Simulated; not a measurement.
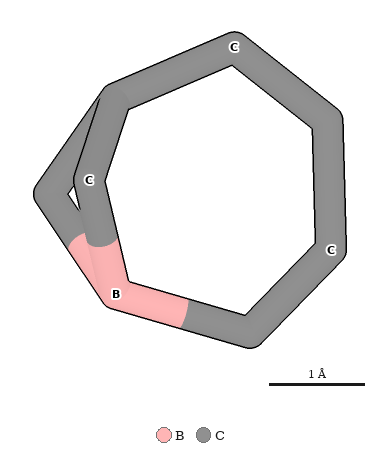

*The input geometry (stick view, seen at a tilt).*

Bond lengths as drawn: B–C 1.50 to 1.52 Å and C–C 1.26 to 1.40 Å.

## C7B: geometry relaxation

The run: geometry relaxation of C7B, multiplicity 2. Method and program: UKS PBE-D4/def2-SVP.

The geometry: GFN1-xTB start. Figures and captions count atoms from 1; the log counts them from 0 in places.

### What the program printed
```
Functional definition: PBE
  name "PBE"
  cite "Perdew, Burke & Ernzerhof, Phys. Rev. Lett. 77, 3865 (1996) doi:10.1103/PhysRevLett.77.3865"
  parent pbe
  parameter kappa = 0.804
  parameter beta = 0.06672455060314922
  exchange = pbe_x(kappa = kappa, mu = beta*pi^2/3)
  correlation = pbe_c(beta = beta)
these checks for a lower state are left out or cut short: stability, starts, cluster_reference, orbital_swaps, neighbouring_geometries, increment
1260 factors; their error is unknown
mean field evaluation 1: about -7896.9405 eV, gradient 4.0e1 eV
mean field evaluation 2: about -7883.5084 eV, gradient 6.3e1 eV
mean field evaluation 4: about -7906.0699 eV, gradient 5.9e0 eV
mean field evaluation 8: about -7906.2572 eV, gradient 2.8e-1 eV
mean field evaluation 16: about -7906.1941 eV, gradient 1.0e-2 eV
mean field evaluation 32: about -7906.1941 eV, gradient 4.5e-6 eV
mean field -7906.19412611 eV, -290.5472751236 hartree, gradient 4.5e-6 eV, S^2 0.768305; 0 other end points of the search recorded, 0 dependent functions left out
the calculation of the forces begins
reference -7906.19415144 eV, -290.5472760547 hartree; 24, 23 occupied and 88, 89 virtual orbitals, 1260 factors
relax step   1: F+E_penalty+E_count = -7906.50767487 eV  Δ(F+E_penalty+E_count) = +0.000e0 eV  max|allowed force component| = 1.019e0 eV/Å  Δτ_max = 0.0000 Å  (28 SCF iters, accepted)
these checks for a lower state are left out or cut short: stability, starts, cluster_reference, orbital_swaps, neighbouring_geometries, increment
1260 factors; their error is unknown
mean field -7906.25989738 eV, -290.5496921732 hartree, gradient 2.6e-6 eV, S^2 0.768749; 0 other end points of the search recorded, 0 dependent functions left out
the calculation of the forces begins
reference -7906.25992259 eV, -290.5496930996 hartree; 24, 23 occupied and 88, 89 virtual orbitals, 1260 factors
relax step   2: F+E_penalty+E_count = -7906.57202309 eV  Δ(F+E_penalty+E_count) = -6.435e-2 eV  max|allowed force component| = 6.284e-1 eV/Å  Δτ_max = 0.0243 Å  (30 SCF iters, accepted)
these checks for a lower state are left out or cut short: stability, starts, cluster_reference, orbital_swaps, neighbouring_geometries, increment
1260 factors; their error is unknown
mean field -7906.30190703 eV, -290.5512359994 hartree, gradient 2.6e-6 eV, S^2 0.768640; 0 other end points of the search recorded, 0 dependent functions left out
the calculation of the forces begins
reference -7906.30193206 eV, -290.5512369193 hartree; 24, 23 occupied and 88, 89 virtual orbitals, 1260 factors
relax step   3: F+E_penalty+E_count = -7906.61170992 eV  Δ(F+E_penalty+E_count) = -3.969e-2 eV  max|allowed force component| = 2.798e-1 eV/Å  Δτ_max = 0.0329 Å  (29 SCF iters, accepted)
these checks for a lower state are left out or cut short: stability, starts, cluster_reference, orbital_swaps, neighbouring_geometries, increment
1260 factors; their error is unknown
mean field -7906.31537816 eV, -290.5517310545 hartree, gradient 1.7e-6 eV, S^2 0.768101; 0 other end points of the search recorded, 0 dependent functions left out
the calculation of the forces begins
reference -7906.31540310 eV, -290.5517319710 hartree; 24, 23 occupied and 88, 89 virtual orbitals, 1260 factors
relax step   4: F+E_penalty+E_count = -7906.62383375 eV  Δ(F+E_penalty+E_count) = -1.212e-2 eV  max|allowed force component| = 1.602e-1 eV/Å  Δτ_max = 0.0163 Å  (30 SCF iters, accepted)
these checks for a lower state are left out or cut short: stability, starts, cluster_reference, orbital_swaps, neighbouring_geometries, increment
1260 factors; their error is unknown
mean field -7906.31789793 eV, -290.5518236541 hartree, gradient 2.8e-6 eV, S^2 0.767812; 0 other end points of the search recorded, 0 dependent functions left out
the calculation of the forces begins
reference -7906.31792284 eV, -290.5518245698 hartree; 24, 23 occupied and 88, 89 virtual orbitals, 1260 factors
relax step   5: F+E_penalty+E_count = -7906.62607045 eV  Δ(F+E_penalty+E_count) = -2.237e-3 eV  max|allowed force component| = 2.965e-2 eV/Å  Δτ_max = 0.0077 Å  (29 SCF iters, accepted)
these checks for a lower state are left out or cut short: stability, starts, cluster_reference, orbital_swaps, neighbouring_geometries, increment
1260 factors; their error is unknown
mean field evaluation 64: about -7906.3179 eV, gradient 1.4e-4 eV
mean field -7906.31794451 eV, -290.5518253661 hartree, gradient 2.6e-6 eV, S^2 0.767776; 0 other end points of the search recorded, 0 dependent functions left out
the calculation of the forces begins
reference -7906.31796943 eV, -290.5518262818 hartree; 24, 23 occupied and 88, 89 virtual orbitals, 1260 factors
relax step   6: F+E_penalty+E_count = -7906.62614420 eV  Δ(F+E_penalty+E_count) = -7.376e-5 eV  max|allowed force component| = 1.845e-2 eV/Å  Δτ_max = 0.0016 Å  (21 SCF iters, accepted)
```

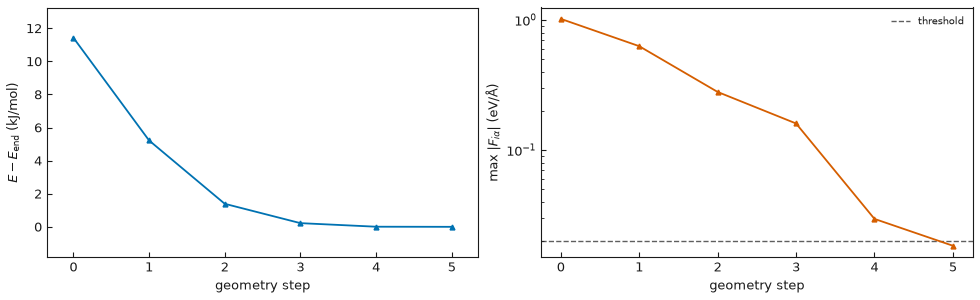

*Progress of the relaxation, step by step (the first geometry is step 0 here and step 1 in the log).*

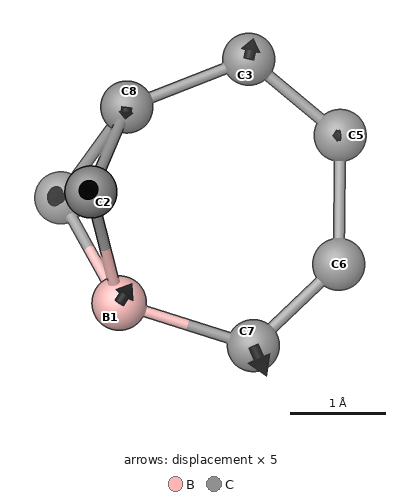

*The starting structure with the displacements as black arrows, magnified 5 times (ball-and-stick view, seen at a tilt). The two geometries are laid on each other by the best rigid fit.*

The largest move after the best rigid fit is that of C7, 0.072 Å. Largest moves by element: C 0.072 Å, B 0.051 Å. Among the contacts that change: C3–C8 1.401 → 1.441 Å, B1–C7 1.501 → 1.537 Å, B1–C2 1.522 → 1.538 Å, C2–C8 1.403 → 1.414 Å. Among the angles that change: B1–C7–C6 119.6° → 112.9°, C5–C3–C8 119.4° → 114.6°, B1–C4–C8 89.9° → 85.0°. The energy falls by 11.4 kJ/mol in 5 geometry steps. Largest force component: 1 eV/Å at the start, 0.018 eV/Å at the end. (Atoms are counted from 1 in the order of the input.)

```
Total energy: -7906.62616912 eV, -290.5631524114 hartree
Atom 0 at    -0.408295    -1.245342    -0.144546 Å, force     0.000363    -0.000629     0.000956 eV/Å
Atom 1 at     1.061037    -1.188269     0.307448 Å, force    -0.003680    -0.002787     0.007523 eV/Å
Atom 2 at     0.726651     1.342968     0.585979 Å, force     0.000295     0.002302     0.001108 eV/Å
Atom 3 at    -0.473792    -0.803454     1.327501 Å, force     0.006868    -0.005260     0.000715 eV/Å
Atom 4 at     0.080047     1.589919    -0.478804 Å, force    -0.006447    -0.000518    -0.011406 eV/Å
Atom 5 at    -0.664291     0.780557    -1.294370 Å, force     0.001849    -0.011129     0.008731 eV/Å
Atom 6 at    -0.990119    -0.445860    -1.320981 Å, force    -0.000724     0.018446    -0.009049 eV/Å
Atom 7 at     0.668771    -0.030509     1.017783 Å, force     0.001475    -0.000424     0.001422 eV/Å
Dipole moment:    -0.015830     0.131720    -0.073531 e Å
Checks for a lower state left out: stability, starts, cluster_reference, orbital_swaps, neighbouring_geometries, increment
```

### Trajectory as extended XYZ (Å, eV, eV/Å), 6 frames, from step=1 to step=6
```
8
Properties=species:S:1:pos:R:3:forces:R:3 step=1 energy=-7906.50767
B    -0.4253   -1.2929   -0.1536    0.0497  -0.0788   0.1159
C     1.0177   -1.1690    0.3130    0.8604  -0.5468  -0.2310
C     0.7046    1.3083    0.5650    0.5518   1.0186   0.4435
C    -0.4489   -0.8009    1.2864   -0.6646  -0.1663   0.7837
C     0.0766    1.6043   -0.4881   -0.0521   0.3045  -0.1955
C    -0.6582    0.7916   -1.2903   -0.0434   0.6589  -0.3128
C    -0.9492   -0.4294   -1.2639   -0.7299  -0.8166  -0.7945
C     0.6827   -0.0120    1.0317    0.0280  -0.3736   0.1906
8
Properties=species:S:1:pos:R:3:forces:R:3 step=2 energy=-7906.57202
B    -0.4229   -1.2856   -0.1522    0.1219   0.1341   0.1405
C     1.0295   -1.1813    0.3193    0.5214  -0.2251  -0.1823
C     0.7108    1.3198    0.5701    0.2005   0.6284   0.0647
C    -0.4510   -0.8099    1.3025   -0.4047   0.0055   0.4328
C     0.0767    1.6103   -0.4903    0.0162  -0.1287   0.0683
C    -0.6645    0.7972   -1.3019    0.0308   0.0241   0.0415
C    -0.9629   -0.4338   -1.2835   -0.3357  -0.1146  -0.4661
C     0.6843   -0.0168    1.0360   -0.1503  -0.3237  -0.0994
8
Properties=species:S:1:pos:R:3:forces:R:3 step=3 energy=-7906.61171
B    -0.4165   -1.2656   -0.1492    0.1448   0.2022   0.1423
C     1.0491   -1.1904    0.3179    0.0916   0.0670  -0.0657
C     0.7198    1.3342    0.5785    0.0095   0.1739  -0.0488
C    -0.4614   -0.8118    1.3218   -0.0661   0.1065   0.0373
C     0.0783    1.6040   -0.4858   -0.0567  -0.2772   0.0140
C    -0.6687    0.7932   -1.3066    0.1220  -0.1608   0.2495
C    -0.9815   -0.4397   -1.3101   -0.0162   0.1681  -0.0892
C     0.6808   -0.0238    1.0335   -0.2290  -0.2798  -0.2394
8
Properties=species:S:1:pos:R:3:forces:R:3 step=4 energy=-7906.62383
B    -0.4104   -1.2509   -0.1455    0.0614   0.0985   0.0533
C     1.0603   -1.1904    0.3104   -0.0507   0.0820   0.0126
C     0.7252    1.3411    0.5841   -0.0355   0.0044  -0.0518
C    -0.4716   -0.8066    1.3286    0.0543   0.0569  -0.0576
C     0.0794    1.5947   -0.4812   -0.0254  -0.1389   0.0109
C    -0.6670    0.7858   -1.3008    0.0560  -0.1478   0.1433
C    -0.9893   -0.4443   -1.3203    0.0561   0.1602   0.0235
C     0.6735   -0.0294    1.0246   -0.1163  -0.1153  -0.1342
8
Properties=species:S:1:pos:R:3:forces:R:3 step=5 energy=-7906.62607
B    -0.4082   -1.2458   -0.1443    0.0082   0.0186   0.0047
C     1.0620   -1.1891    0.3077   -0.0296   0.0185   0.0114
C     0.7263    1.3428    0.5854   -0.0048  -0.0146   0.0005
C    -0.4741   -0.8040    1.3286    0.0256   0.0050  -0.0251
C     0.0797    1.5905   -0.4794    0.0002  -0.0118   0.0024
C    -0.6648    0.7815   -1.2956    0.0119  -0.0059   0.0222
C    -0.9900   -0.4450   -1.3211    0.0027  -0.0069   0.0058
C     0.6691   -0.0310    1.0185   -0.0142  -0.0029  -0.0219
8
Properties=species:S:1:pos:R:3:forces:R:3 step=6 energy=-7906.62614
B    -0.4083   -1.2453   -0.1445    0.0004  -0.0006   0.0010
C     1.0610   -1.1883    0.3074   -0.0037  -0.0028   0.0075
C     0.7267    1.3430    0.5860    0.0003   0.0023   0.0011
C    -0.4738   -0.8035    1.3275    0.0069  -0.0053   0.0007
C     0.0800    1.5899   -0.4788   -0.0064  -0.0005  -0.0114
C    -0.6643    0.7806   -1.2944    0.0018  -0.0111   0.0087
C    -0.9901   -0.4459   -1.3210   -0.0007   0.0184  -0.0090
C     0.6688   -0.0305    1.0178    0.0015  -0.0004   0.0014
```

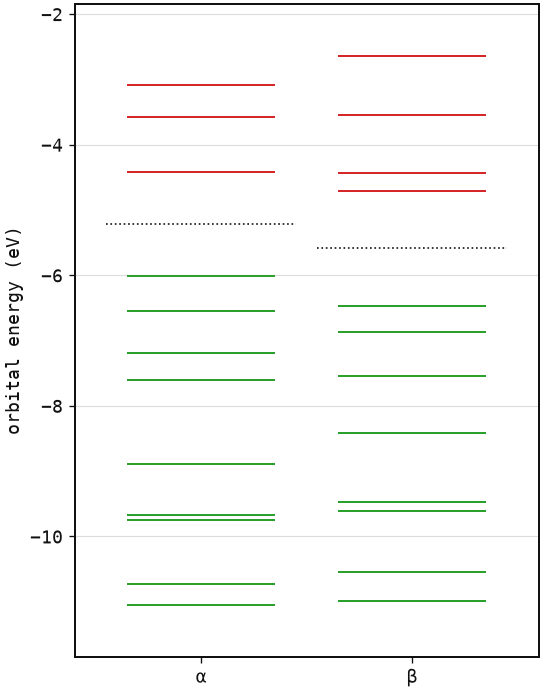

*Orbital energies near the frontier for α and β spins; the dotted line parts filled from empty levels, and levels within 0.02 eV of each other stand side by side.*

α: highest filled −6.02 eV, lowest empty −4.42 eV, 1.60 eV apart; β: highest filled −6.46 eV, lowest empty −4.71 eV, 1.75 eV apart.

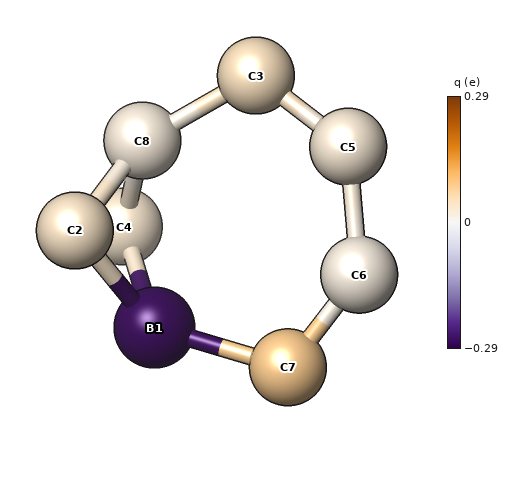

*Mulliken charges, as the colour of each atom (ball-and-stick view, seen at a tilt; atoms are numbered from 1 in the order of the input; Mulliken charges depend strongly on the basis).*

By element: B −0.28 and C +0.02 to +0.08 e.

The run was set up as follows.

### The input
```yaml
crystal:
  periodic: [false, false, false]
  atoms:
    - {symbol: B, position_ang: [-0.425250, -1.292900, -0.153620]}
    - {symbol: C, position_ang: [1.017710, -1.169010, 0.312970]}
    - {symbol: C, position_ang: [0.704610, 1.308350, 0.564960]}
    - {symbol: C, position_ang: [-0.448920, -0.800920, 1.286360]}
    - {symbol: C, position_ang: [0.076610, 1.604320, -0.488090]}
    - {symbol: C, position_ang: [-0.658200, 0.791560, -1.290290]}
    - {symbol: C, position_ang: [-0.949220, -0.429420, -1.263950]}
    - {symbol: C, position_ang: [0.682670, -0.011970, 1.031670]}
basis:
  gaussian: {orbitals: def2-SVP}
magnetization: {spin_polarized: true, initial_magnetization: 1}
hamiltonian: {xc: pbe, dispersion: d4}
scf: {lower_state_search: "off"}
output: {orbitals: {seedname: orbitals}}
relax: {f_tol: 0.02, max_steps: 100}
```

Launch command:
```bash
dft run in.yaml --threads 4 --pin off --events-out ev --progress --plain --max-ram 4787MiB
```

### Summary

```tsv
quantity	value
outcome	converged
total energy	−7906.6262 eV
mean-field energy	−7906.3180 eV
dispersion energy	−0.3082 eV
⟨S²⟩	0.768
HOMO (either spin)	−6.02 eV
LUMO (either spin)	−4.71 eV
largest force (length of the vector) at the end	0.021 eV/Å
dipole moment	0.73 D
hardware	4 threads of Arm Neoverse V2, 23 GiB of memory available, shared host
wall time	7 s (CPU time 25 s)
peak memory	0.16 GiB
```
